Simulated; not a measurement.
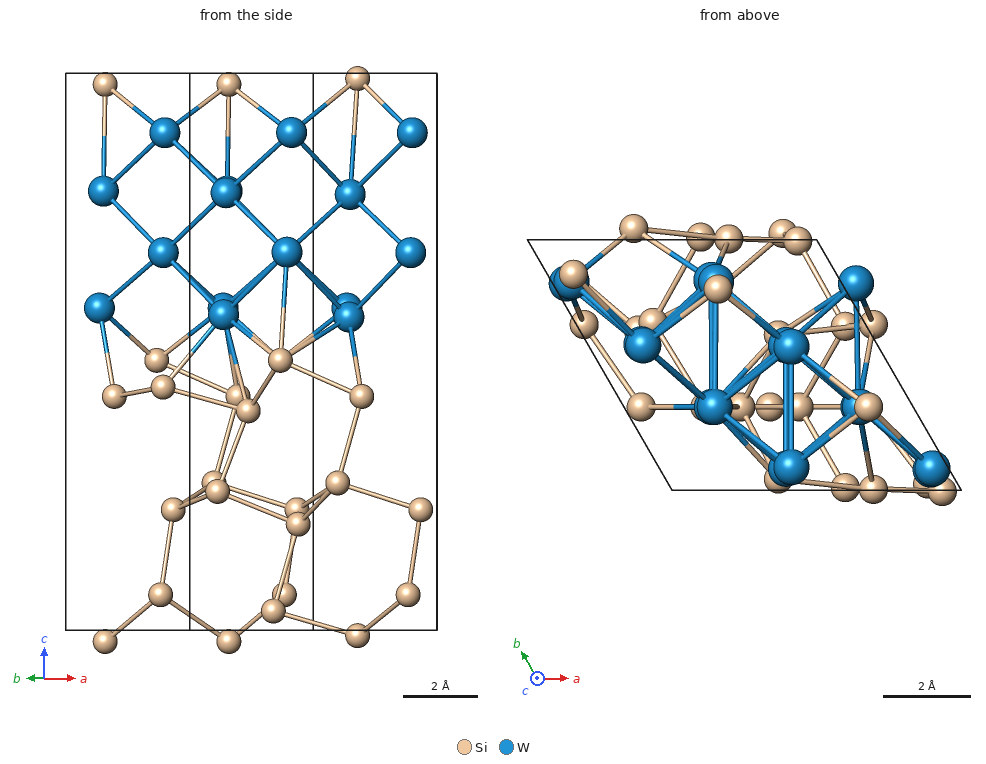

A ball-and-stick picture of a periodic stack of two materials, seen from the side and from above; the box is the simulation cell in a reduced setting, and 1×1 cells are drawn in the plane (a layer on the cell's face shows at both ends).

Question: Describe the two parts of the stack.

Answer: Si (1 1 1) (Fd-3m, 18 atoms) and W (1 0 0) (Im-3m, 16 atoms).

Question: Give the in-plane cell and the period of the stack.

Answer: The in-plane vectors are 6.70 and 6.70 Å long, those of Si, to which W is strained; the stack repeats after 15.1 Å.

The atoms and the stacking vector were relaxed with DFT PBE, scalar-relativistic, plane waves, PAW, the in-plane cell held. The two parents, named as they started, are listed structures, not always the stable forms, and thin layers can change their stacking on relaxation.

Run time: the PBE cell relaxation behind this (34 atoms in its input) took 24 min on 8 threads of AMD EPYC 7R43 (Zen 3), with a peak memory of 6.5 GiB. The host was shared, so the time is rough. The program was a development build.
